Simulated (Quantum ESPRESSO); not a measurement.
# Run report: ZrB, single-point calculation (part 1 of 2)

The run: single-point calculation of ZrB (2 atoms in the cell). Method and program: Kohn-Sham DFT of a periodic cell, LDA, GBRV 1.5 LDA, no spin polarisation (Quantum ESPRESSO 7.5).

The structure derives from an entry of the Crystallography Open Database. The volume is scaled by 1.02.

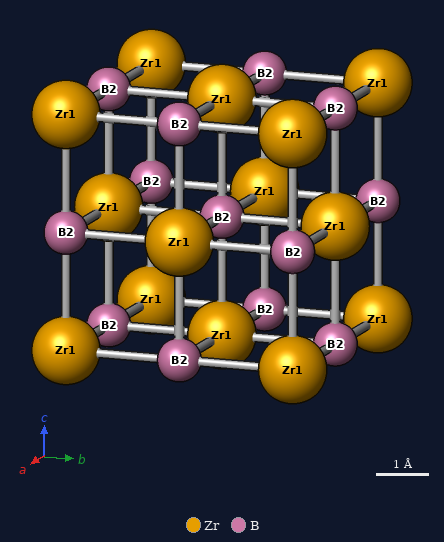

Figure 1. The input geometry (ball-and-stick view of the cell 4 times as large as that of the calculation, set on its symmetry axes, seen slightly off an axis; atoms are numbered from 1 in the order of the input). An atom can appear more than once, as a periodic image.

Input file
```
&CONTROL
  calculation = 'scf'
  prefix = 'pwscf'
  outdir = './tmp'
  pseudo_dir = './pseudo'
  tprnfor = .true.
  tstress = .true.
  disk_io = 'nowf'
/
&SYSTEM
  ibrav = 0
  nat = 2
  ntyp = 2
  ecutwfc = 45
  ecutrho = 360
  nbnd = 13
  occupations = 'smearing'
  smearing = 'fd'
  degauss = 0.00367493
/
&ELECTRONS
  conv_thr = 4d-10
  electron_maxstep = 120
  mixing_beta = 0.5
/
ATOMIC_SPECIES
Zr    91.2240 zr_lda_v1.uspp.F.UPF
B     10.8100 b_lda_v1.4.uspp.F.UPF
CELL_PARAMETERS angstrom
   0.0000000000    2.3403977997    2.3403977997
   2.3403977997    0.0000000000    2.3403977997
   2.3403977997    2.3403977997    0.0000000000
ATOMIC_POSITIONS crystal
Zr     0.0000000000    0.0000000000    0.0000000000
B      0.5000000000    0.5000000000    0.5000000000
K_POINTS automatic
10 10 10 0 0 0
```

Run on 2 threads of Arm Neoverse V1, 24 GiB of memory available, shared host.

Run as:
```bash
OMP_NUM_THREADS=1 mpirun -n 2 pw.x -nk 2 -in pw.in > pw.out
```

The program's output
```
This program is part of the open-source Quantum ESPRESSO suite
     for quantum simulation of materials; please cite
         "P. Giannozzi et al., J. Phys.:Condens. Matter 21 395502 (2009);
         "P. Giannozzi et al., J. Phys.:Condens. Matter 29 465901 (2017);
         "P. Giannozzi et al., J. Chem. Phys. 152 154105 (2020);
          URL
     in publications or presentations arising from this work. More details at

     Message from routine setup:
     using ibrav=0 with symmetry is DISCOURAGED, use correct ibrav instead

     K-points division:     npool     =       2
     Subspace diagonalization in iterative solution of the eigenvalue problem:
     a serial algorithm will be used

     G-vector sticks info
     --------------------
     sticks:   dense  smooth     PW     G-vecs:    dense   smooth      PW
     Sum         955     499    163                19891     7119    1291

     Using Slab Decomposition

     bravais-lattice index     =            0
     lattice parameter (alat)  =       6.2547  a.u.
     unit-cell volume          =     173.0197 (a.u.)^3
     number of atoms/cell      =            2
     number of atomic types    =            2
     number of electrons       =        15.00
     number of Kohn-Sham states=           13
     kinetic-energy cutoff     =      45.0000  Ry
     charge density cutoff     =     360.0000  Ry
     scf convergence threshold =      4.0E-10
     mixing beta               =       0.5000
     number of iterations used =            8  plain     mixing
     Exchange-correlation=  SLA  PZ   NOGX NOGC
                           (   1   1   0   0   0   0   0)

     celldm(1)=   6.254658  celldm(2)=   0.000000  celldm(3)=   0.000000
     celldm(4)=   0.000000  celldm(5)=   0.000000  celldm(6)=   0.000000

     crystal axes: (cart. coord. in units of alat)
               a(1) = (   0.000000   0.707107   0.707107 )
               a(2) = (   0.707107   0.000000   0.707107 )
               a(3) = (   0.707107   0.707107   0.000000 )

     reciprocal axes: (cart. coord. in units 2 pi/alat)
               b(1) = ( -0.707107  0.707107  0.707107 )
               b(2) = (  0.707107 -0.707107  0.707107 )
               b(3) = (  0.707107  0.707107 -0.707107 )

     PseudoPot. # 1 for Zr read from file:
     zr_lda_v1.uspp.F.UPF
     Pseudo is Ultrasoft + core correction, Zval = 12.0
     Generated by new atomic code, or converted to UPF format
     Using radial grid of  887 points,  6 beta functions with:
                l(1) =   0
                l(2) =   0
                l(3) =   1
                l(4) =   1
                l(5) =   2
                l(6) =   2
     Q(r) pseudized with  6 coefficients,  rinner =    1.200   1.200   1.200
                                                       1.200   1.200

     PseudoPot. # 2 for B  read from file:
     b_lda_v1.4.uspp.F.UPF
     Pseudo is Ultrasoft + core correction, Zval =  3.0
     Generated by new atomic code, or converted to UPF format
     Using radial grid of  781 points,  4 beta functions with:
                l(1) =   0
                l(2) =   0
                l(3) =   1
                l(4) =   1
     Q(r) pseudized with  8 coefficients,  rinner =    1.100   1.100   1.100

     atomic species   valence    mass     pseudopotential
     Zr               12.00    91.22400     Zr( 1.00)
     B                 3.00    10.81000     B ( 1.00)

     48 Sym. Ops., with inversion, found

   Cartesian axes

     site n.     atom                  positions (alat units)
         1        Zr     tau(   1) = (   0.0000000   0.0000000   0.0000000  )
         2        B      tau(   2) = (   0.7071068   0.7071068   0.7071068  )

     number of k points=    47  Fermi-Dirac smearing, width (Ry)=  0.0037
                       cart. coord. in units 2pi/alat
        k(    1) = (   0.0000000   0.0000000   0.0000000), wk =   0.0020000
        k(    2) = (   0.0707107   0.0707107  -0.0707107), wk =   0.0160000
        k(    3) = (   0.1414214   0.1414214  -0.1414214), wk =   0.0160000
        k(    4) = (   0.2121320   0.2121320  -0.2121320), wk =   0.0160000
        k(    5) = (   0.2828427   0.2828427  -0.2828427), wk =   0.0160000
        k(    6) = (  -0.3535534  -0.3535534   0.3535534), wk =   0.0080000
        k(    7) = (   0.1414214  -0.0000000   0.0000000), wk =   0.0120000
        k(    8) = (   0.2121320   0.0707107  -0.0707107), wk =   0.0480000
        k(    9) = (   0.2828427   0.1414214  -0.1414214), wk =   0.0480000
        k(   10) = (   0.3535534   0.2121320  -0.2121320), wk =   0.0480000
        k(   11) = (  -0.2828427  -0.4242641   0.4242641), wk =   0.0480000
        k(   12) = (  -0.2121320  -0.3535534   0.3535534), wk =   0.0480000
        k(   13) = (  -0.1414214  -0.2828427   0.2828427), wk =   0.0480000
        k(   14) = (  -0.0707107  -0.2121320   0.2121320), wk =   0.0480000
        k(   15) = (   0.0000000  -0.1414214   0.1414214), wk =   0.0240000
        k(   16) = (   0.2828427  -0.0000000   0.0000000), wk =   0.0120000
        k(   17) = (   0.3535534   0.0707107  -0.0707107), wk =   0.0480000
        k(   18) = (   0.4242641   0.1414214  -0.1414214), wk =   0.0480000
        k(   19) = (  -0.2121320  -0.4949747   0.4949747), wk =   0.0480000
        k(   20) = (  -0.1414214  -0.4242641   0.4242641), wk =   0.0480000
        k(   21) = (  -0.0707107  -0.3535534   0.3535534), wk =   0.0480000
        k(   22) = (   0.0000000  -0.2828427   0.2828427), wk =   0.0240000
        k(   23) = (   0.4242641   0.0000000  -0.0000000), wk =   0.0120000
        k(   24) = (   0.4949747   0.0707107  -0.0707107), wk =   0.0480000
        k(   25) = (  -0.1414214  -0.5656854   0.5656854), wk =   0.0480000
        k(   26) = (  -0.0707107  -0.4949747   0.4949747), wk =   0.0480000
        k(   27) = (  -0.0000000  -0.4242641   0.4242641), wk =   0.0240000
        k(   28) = (   0.5656854  -0.0000000   0.0000000), wk =   0.0120000
        k(   29) = (  -0.0707107  -0.6363961   0.6363961), wk =   0.0480000
        k(   30) = (   0.0000000  -0.5656854   0.5656854), wk =   0.0240000
        k(   31) = (  -0.7071068   0.0000000   0.0000000), wk =   0.0060000
        k(   32) = (   0.2828427   0.1414214   0.0000000), wk =   0.0480000
        k(   33) = (   0.3535534   0.2121320  -0.0707107), wk =   0.0960000
        k(   34) = (  -0.2828427  -0.4242641   0.5656854), wk =   0.0960000
        k(   35) = (  -0.2121320  -0.3535534   0.4949747), wk =   0.0480000
        k(   36) = (   0.4242641   0.1414214  -0.0000000), wk =   0.0480000
        k(   37) = (  -0.2121320  -0.4949747   0.6363961), wk =   0.0960000
        k(   38) = (  -0.1414214  -0.4242641   0.5656854), wk =   0.0960000
        k(   39) = (  -0.0707107  -0.3535534   0.4949747), wk =   0.0960000
        k(   40) = (   0.0000000  -0.2828427   0.4242641), wk =   0.0480000
        k(   41) = (  -0.1414214  -0.5656854   0.7071068), wk =   0.0480000
        k(   42) = (  -0.0707107  -0.4949747   0.6363961), wk =   0.0960000
        k(   43) = (   0.0000000  -0.4242641   0.5656854), wk =   0.0480000
        k(   44) = (  -0.7071068   0.1414214   0.0000000), wk =   0.0240000
        k(   45) = (  -0.1414214  -0.4242641   0.7071068), wk =   0.0480000
        k(   46) = (  -0.0707107  -0.3535534   0.6363961), wk =   0.0480000
        k(   47) = (  -0.7071068   0.2828427   0.0000000), wk =   0.0240000

     Dense  grid:    19891 G-vectors     FFT dimensions: (  40,  40,  40)

     Smooth grid:     7119 G-vectors     FFT dimensions: (  27,  27,  27)

     Initial potential from superposition of free atoms

     starting charge      14.9980, renormalised to      15.0000

     negative rho (up, down):  5.867E-02 0.000E+00
     Starting wfcs are   17 randomized atomic wfcs

     Self-consistent Calculation

     iteration #  1     ecut=    45.00 Ry     beta= 0.50
     Davidson diagonalization with overlap
     ethr =  1.00E-02,  avg # of iterations =  2.6

     negative rho (up, down):  5.971E-02 0.000E+00

     total energy              =    -105.66472205 Ry
     estimated scf accuracy    <       0.19748104 Ry

     iteration #  2     ecut=    45.00 Ry     beta= 0.50
     Davidson diagonalization with overlap
     ethr =  1.32E-03,  avg # of iterations =  2.0

     negative rho (up, down):  6.023E-02 0.000E+00

     total energy              =    -105.72195868 Ry
     estimated scf accuracy    <       0.01857862 Ry

     iteration #  3     ecut=    45.00 Ry     beta= 0.50
     Davidson diagonalization with overlap
     ethr =  1.24E-04,  avg # of iterations =  2.3

     negative rho (up, down):  6.074E-02 0.000E+00

     total energy              =    -105.72510883 Ry
     estimated scf accuracy    <       0.00038792 Ry

     iteration #  4     ecut=    45.00 Ry     beta= 0.50
     Davidson diagonalization with overlap
     ethr =  2.59E-06,  avg # of iterations =  3.1

     negative rho (up, down):  6.078E-02 0.000E+00

     total energy              =    -105.72515689 Ry
     estimated scf accuracy    <       0.00004987 Ry

     iteration #  5     ecut=    45.00 Ry     beta= 0.50
     Davidson diagonalization with overlap
     ethr =  3.32E-07,  avg # of iterations =  1.9

     negative rho (up, down):  6.076E-02 0.000E+00

     total energy              =    -105.72516428 Ry
     estimated scf accuracy    <       0.00000071 Ry

     iteration #  6     ecut=    45.00 Ry     beta= 0.50
     Davidson diagonalization with overlap
     ethr =  4.72E-09,  avg # of iterations =  2.9

     negative rho (up, down):  6.075E-02 0.000E+00

     total energy              =    -105.72516477 Ry
     estimated scf accuracy    <       0.00000008 Ry

     iteration #  7     ecut=    45.00 Ry     beta= 0.50
     Davidson diagonalization with overlap
     ethr =  5.16E-10,  avg # of iterations =  1.5

     negative rho (up, down):  6.075E-02 0.000E+00

     total energy              =    -105.72516476 Ry
     estimated scf accuracy    <       0.00000004 Ry

     iteration #  8     ecut=    45.00 Ry     beta= 0.50
     Davidson diagonalization with overlap
     ethr =  2.44E-10,  avg # of iterations =  2.0

     negative rho (up, down):  6.075E-02 0.000E+00

     total energy              =    -105.72516476 Ry
     estimated scf accuracy    <          8.1E-10 Ry

     iteration #  9     ecut=    45.00 Ry     beta= 0.50
     Davidson diagonalization with overlap
     ethr =  5.37E-12,  avg # of iterations =  2.1

     negative rho (up, down):  6.075E-02 0.000E+00

     total energy              =    -105.72516476 Ry
     estimated scf accuracy    <          4.6E-10 Ry

     iteration # 10     ecut=    45.00 Ry     beta= 0.50
     Davidson diagonalization with overlap
     ethr =  3.05E-12,  avg # of iterations =  1.0

     negative rho (up, down):  6.075E-02 0.000E+00

     total energy              =    -105.72516476 Ry
     estimated scf accuracy    <          6.4E-10 Ry

     iteration # 11     ecut=    45.00 Ry     beta= 0.50
     Davidson diagonalization with overlap
     ethr =  3.05E-12,  avg # of iterations =  2.0

     negative rho (up, down):  6.075E-02 0.000E+00

     End of self-consistent calculation

          k = 0.0000 0.0000 0.0000 (   893 PWs)   bands (ev):

   -32.6152 -10.4233 -10.4233 -10.4233   5.9113  15.9785  15.9785  15.9785
    17.7416  17.7416  17.8713  17.8713  17.8713

          k = 0.0707 0.0707-0.0707 (   899 PWs)   bands (ev):

   -32.6046 -10.5156 -10.4320 -10.4320   6.1776  15.2358  15.6968  15.6968
    16.6541  16.6541  18.2331  19.7647  19.7647

          k = 0.1414 0.1414-0.1414 (   899 PWs)   bands (ev):
```

Cost: the LDA single point behind this (2 atoms in its input) needed 7.3 s (wall time) on 2 MPI ranks of Arm Neoverse V1. The machine was shared, so the time is rough.
